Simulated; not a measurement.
# Magnetic orders of MnRh

MnRh in the tetragonal space group P4/mmm, with a = 2.779 Å and c = 3.560 Å. Several collinear patterns were run to self-consistency, and a Heisenberg model was made from the exchange couplings of one of them. Level: PBEsol.

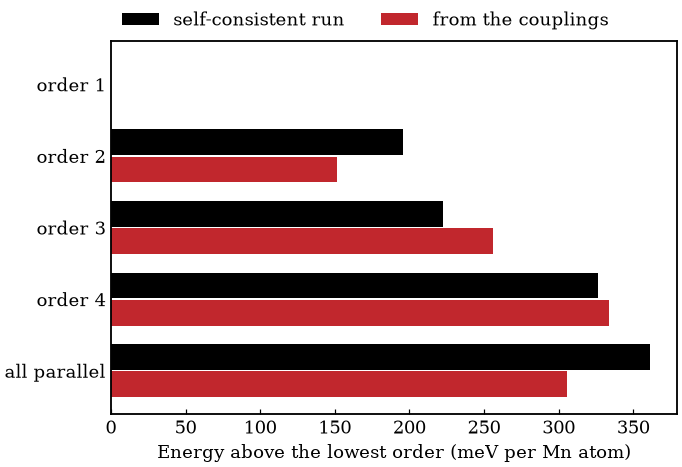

The table tells how many Mn neighbours at a given distance are antiparallel, for the strongest couplings that tell these orders apart (J in meV). Turning one neighbour from parallel to antiparallel adds 2J to the energy per atom.

| order | of 4 at 2.78 Å (J = −26.8) | of 8 at 4.52 Å (J = −5.38) | of 8 at 5.30 Å (J = 6.90) | self-consistent (meV) | from couplings (meV) |
| --- | --- | --- | --- | --- | --- |
| order 1 | 4 | 8 | 0 | 0.00 | 0.00 |
| order 2 | 2 | 4 | 0 | 195.4 | 151.6 |
| order 3 | 2 | 4 | 8 | 222.8 | 256.2 |
| order 4 | 0 | 8 | 8 | 326.6 | 333.5 |
| all parallel | 0 | 0 | 0 | 361.5 | 305.3 |

Of the five collinear orders, order 1 is lowest, 195.4 meV under order 2. By the couplings that comes mainly from the neighbours at 2.78 Å, of which 4 point the other way in order 1 and 2 in order 2. The parallel order costs the most, 361.5 meV. Other patterns weren't tried. The couplings, taken from small rotations in the lowest state, give these energies only roughly: they are off by up to 56.2 meV, and they swap order 4 and the parallel order. This is the order of the calculation; it isn't set against experiment here.

Measured cost of the runs behind these results (PBEsol, spin-polarised, MnRh, cutoff 420 eV), all on 4 threads of Intel Xeon Platinum 8488C (Sapphire Rapids), shared host:

| run | atoms | k-mesh | wall time |
| --- | --- | --- | --- |
| SCF | 2 | 14×14×12 | 4.8 s |
| SCF | 4 | 7×14×12 | 6.1 s |
| SCF | 4 | 14×11×11 | 12 s |
| SCF | 4 | 14×7×12 | 9.4 s |
| SCF | 4 | 14×14×6 | 5.7 s |
| SCF, exchange couplings and bands, from a saved state | 4 | 7×14×12 | 7.2 min |

Each time is that of one step. Some steps read the files of earlier runs, which need not all be listed here.
